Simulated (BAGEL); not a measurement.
**C5H5N (SMILES c1ccncc1) at HF/6-31G(d) (density fitting with cc-pvqz-jkfit, spherical functions)**

Aim: the vertical singlet–triplet gap of C5H5N at HF/6-31G* (density fitting with cc-pvqz-jkfit, spherical functions), from 2 runs. 

The results are computed with BAGEL 1.2.2.

1 further run of the same task is left out (set aside as unsound or not needed).

**Experimental background.**

From NIST CCCBDB, for the gas: dipole moment 2.19 D.

The results are compared with them further down.

### 1 The molecule

C5H5N: 11 atoms, total charge 0, spin state singlet. As SMILES, `c1ccncc1`. The shape is that of a PBE0-D4/def2-TZVP optimisation.

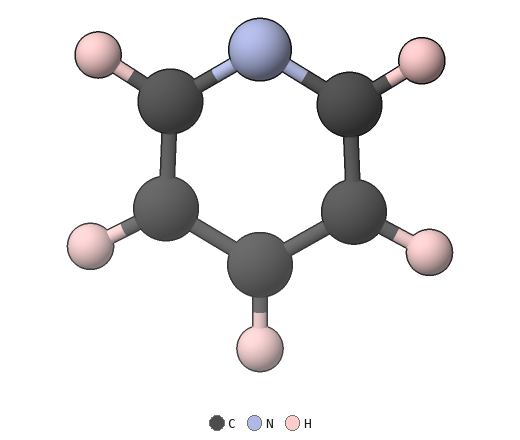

Viewed from a chosen angle; carbon dark grey, nitrogen light blue, hydrogen pink.

### 2 A single-point energy at HF/6-31G(d) (density fitting with cc-pvqz-jkfit, spherical functions)

hf.json

```json
{ "bagel": [

{
  "title": "molecule",
  "basis": "6-31gs.json",
  "df_basis": "cc-pvqz-jkfit",
  "angstrom": true,
  "geometry": [
    { "atom": "C", "xyz": [      -0.667720,      -0.765770,      -0.614490 ] },
    { "atom": "C", "xyz": [      -0.421430,      -0.964970,       0.733820 ] },
    { "atom": "C", "xyz": [       0.365230,      -0.040170,       1.405070 ] },
    { "atom": "N", "xyz": [       0.898380,       1.030300,       0.826760 ] },
    { "atom": "C", "xyz": [       0.654450,       1.209600,      -0.466670 ] },
    { "atom": "C", "xyz": [      -0.117950,       0.346400,      -1.230180 ] },
    { "atom": "H", "xyz": [      -1.277400,      -1.465020,      -1.175580 ] },
    { "atom": "H", "xyz": [      -0.829020,      -1.819610,       1.260330 ] },
    { "atom": "H", "xyz": [       0.577170,      -0.167840,       2.463300 ] },
    { "atom": "H", "xyz": [       1.099920,       2.091180,      -0.919930 ] },
    { "atom": "H", "xyz": [      -0.281610,       0.545900,      -2.282410 ] }
  ]
},

{ "title": "hf" },

{ "title": "print", "file": "orbitals.molden", "orbitals": true }

]}
```

The basis set 6-31G* is read from a file made from the Basis Set Exchange's data (not shown).

Run with:

```
$ BAGEL_NUM_THREADS=1 BAGEL hf.json > hf.out
```

What it wrote:

```text
* using 1 threads per process

  ===============================================================
  ===============================================================

  *** Geometry ***

  { "atom" : "C", "xyz" : [     -1.261808,     -1.447096,     -1.161218 ] },
  { "atom" : "C", "xyz" : [     -0.796387,     -1.823529,      1.386719 ] },
  { "atom" : "C", "xyz" : [      0.690185,     -0.075910,      2.655197 ] },
  { "atom" : "N", "xyz" : [      1.697692,      1.946985,      1.562350 ] },
  { "atom" : "C", "xyz" : [      1.236731,      2.285813,     -0.881878 ] },
  { "atom" : "C", "xyz" : [     -0.222893,      0.654601,     -2.324703 ] },
  { "atom" : "H", "xyz" : [     -2.413936,     -2.768487,     -2.221524 ] },
  { "atom" : "H", "xyz" : [     -1.566621,     -3.438565,      2.381679 ] },
  { "atom" : "H", "xyz" : [      1.090693,     -0.317172,      4.654962 ] },
  { "atom" : "H", "xyz" : [      2.078548,      3.951757,     -1.738416 ] },
  { "atom" : "H", "xyz" : [     -0.532166,      1.031601,     -4.313130 ] },

  Number of auxiliary basis functions:      891

  Since a DF basis is specified, we compute 2- and 3-index integrals:
    o Being stored without compression. Storage requirement is 0.063 GB

  Number of basis functions:       94
  Number of electrons      :       42

    * METHOD: MOLECULE                             0.93

  *** RHF ***

  === Nuclear Repulsion ===
   207.1817992313

      * DIIS with orbital gradients will be used.

  === RHF iteration (6-31gs.json) ===
      0       -246.52468889          0.01530442           0.20
      1       -246.65660531          0.00805906           0.19
      2       -246.69093551          0.00223860           0.19
      3       -246.69429485          0.00067853           0.20
      4       -246.69456885          0.00011121           0.20
      5       -246.69459135          0.00005795           0.20
      6       -246.69459635          0.00003183           0.19
      7       -246.69459851          0.00000943           0.20
      8       -246.69459876          0.00000390           0.20
      9       -246.69459881          0.00000147           0.20
     10       -246.69459881          0.00000054           0.20
     11       -246.69459881          0.00000016           0.20
     12       -246.69459881          0.00000008           0.20
     13       -246.69459881          0.00000002           0.20
     14       -246.69459881          0.00000001           0.19
     15       -246.69459881          0.00000001           0.19
    * SCF iteration converged.

    * Permanent dipole moment:
           (    0.515455,     0.591158,     0.474372) a.u.

    * METHOD: HF                                   3.53

    * METHOD: PRINT                                0.02

  ===============================================================
```

It took 4.8 s on 1 thread of Arm Neoverse V2, shared host; peak memory 0.21 GiB.

### 3 The triplet

input.json

```json
{ "bagel": [

{
  "title": "molecule",
  "basis": "6-31gs.json",
  "df_basis": "cc-pvqz-jkfit",
  "angstrom": "true",
  "geometry": [
    { "atom": "C", "xyz": [   -0.667720,   -0.765770,   -0.614490 ] },
    { "atom": "C", "xyz": [   -0.421430,   -0.964970,    0.733820 ] },
    { "atom": "C", "xyz": [    0.365230,   -0.040170,    1.405070 ] },
    { "atom": "N", "xyz": [    0.898380,    1.030300,    0.826760 ] },
    { "atom": "C", "xyz": [    0.654450,    1.209600,   -0.466670 ] },
    { "atom": "C", "xyz": [   -0.117950,    0.346400,   -1.230180 ] },
    { "atom": "H", "xyz": [   -1.277400,   -1.465020,   -1.175580 ] },
    { "atom": "H", "xyz": [   -0.829020,   -1.819610,    1.260330 ] },
    { "atom": "H", "xyz": [    0.577170,   -0.167840,    2.463300 ] },
    { "atom": "H", "xyz": [    1.099920,    2.091180,   -0.919930 ] },
    { "atom": "H", "xyz": [   -0.281610,    0.545900,   -2.282410 ] }
  ]
},
{ "title": "uhf", "nopen": 2 },
{ "title": "print", "file": "orbitals.molden", "orbitals": "true" }

]}
```

The basis set 6-31G* is read from a file made from the Basis Set Exchange's data (not shown).

Run with:

```
$ BAGEL_NUM_THREADS=1 BAGEL input.json > input.out
```

What it wrote:

```text
* using 1 threads per process

  ===============================================================
  ===============================================================

  *** Geometry ***

  { "atom" : "C", "xyz" : [     -1.261808,     -1.447096,     -1.161218 ] },
  { "atom" : "C", "xyz" : [     -0.796387,     -1.823529,      1.386719 ] },
  { "atom" : "C", "xyz" : [      0.690185,     -0.075910,      2.655197 ] },
  { "atom" : "N", "xyz" : [      1.697692,      1.946985,      1.562350 ] },
  { "atom" : "C", "xyz" : [      1.236731,      2.285813,     -0.881878 ] },
  { "atom" : "C", "xyz" : [     -0.222893,      0.654601,     -2.324703 ] },
  { "atom" : "H", "xyz" : [     -2.413936,     -2.768487,     -2.221524 ] },
  { "atom" : "H", "xyz" : [     -1.566621,     -3.438565,      2.381679 ] },
  { "atom" : "H", "xyz" : [      1.090693,     -0.317172,      4.654962 ] },
  { "atom" : "H", "xyz" : [      2.078548,      3.951757,     -1.738416 ] },
  { "atom" : "H", "xyz" : [     -0.532166,      1.031601,     -4.313130 ] },

  Number of auxiliary basis functions:      891

  Since a DF basis is specified, we compute 2- and 3-index integrals:
    o Being stored without compression. Storage requirement is 0.063 GB

  Number of basis functions:       94
  Number of electrons      :       42

    * METHOD: MOLECULE                             0.94

  *** Open-shell HF ***

  === Nuclear Repulsion ===
   207.1817992313

      * DIIS with orbital gradients will be used.

  === UHF iteration (6-31gs.json) ===
      0       -246.32533408          0.03254648           0.40
      1       -246.47954767          0.01736415           0.40
      2       -246.51061949          0.01059792           0.39
      3       -246.52851653          0.00115644           0.39
      4       -246.52892767          0.00038913           0.40
      5       -246.52899629          0.00011402           0.40
      6       -246.52902259          0.00005418           0.40
      7       -246.52902916          0.00003425           0.40
      8       -246.52903349          0.00001966           0.40
      9       -246.52903482          0.00000862           0.40
     10       -246.52903507          0.00000525           0.40
     11       -246.52903514          0.00000309           0.40
     12       -246.52903520          0.00000218           0.40
     13       -246.52903521          0.00000231           0.40
     14       -246.52903520          0.00000220           0.40
     15       -246.52903518          0.00000123           0.39
     16       -246.52903517          0.00000084           0.40
     17       -246.52903517          0.00000057           0.39
     18       -246.52903517          0.00000039           0.40
     19       -246.52903517          0.00000022           0.39
     20       -246.52903517          0.00000014           0.40
     21       -246.52903517          0.00000013           0.40
     22       -246.52903517          0.00000013           0.40
     23       -246.52903517          0.00000012           0.40
     24       -246.52903517          0.00000012           0.40
     25       -246.52903517          0.00000012           0.40
     26       -246.52903517          0.00000013           0.40
     27       -246.52903517          0.00000012           0.39
     28       -246.52903517          0.00000012           0.40
     29       -246.52903517          0.00000012           0.40
     30       -246.52903517          0.00000009           0.40
     31       -246.52903517          0.00000006           0.40
     32       -246.52903517          0.00000002           0.40
     33       -246.52903517          0.00000001           0.40
     34       -246.52903517          0.00000001           0.40
    * SCF iteration converged.

    * S^2 (UHF) is 2.0194

    * Permanent dipole moment:
           (    0.460630,     0.528273,     0.423927) a.u.

    * METHOD: UHF                                 14.29

    * METHOD: PRINT                                0.02

  ===============================================================
```

It took 16 s on 1 thread of Arm Neoverse V2, shared host; peak memory 0.21 GiB.

### 4 Results

Level: HF/6-31G* (density fitting with cc-pvqz-jkfit, spherical functions).

| quantity | value |
| --- | --- |
| singlet: total energy | -246.69460 Eh |
| singlet: dipole moment | 2.33 D |
| singlet: HOMO energy | -9.36 eV |
| singlet: LUMO energy | 3.41 eV |
| singlet: HOMO–LUMO gap | 12.77 eV |
| triplet: total energy | -246.52904 Eh |
| triplet: dipole moment | 2.08 D |
| triplet: ⟨S²⟩ | 2.019 |
| vertical energy of the triplet above the singlet | 4.505 eV |

At this shape the triplet lies 4.51 eV (435 kJ/mol) above the singlet. At HF/6-31G*: Experiment gives 2.19 D for the dipole moment (NIST CCCBDB), so the computed value is 0.14 D (6 %) too high.
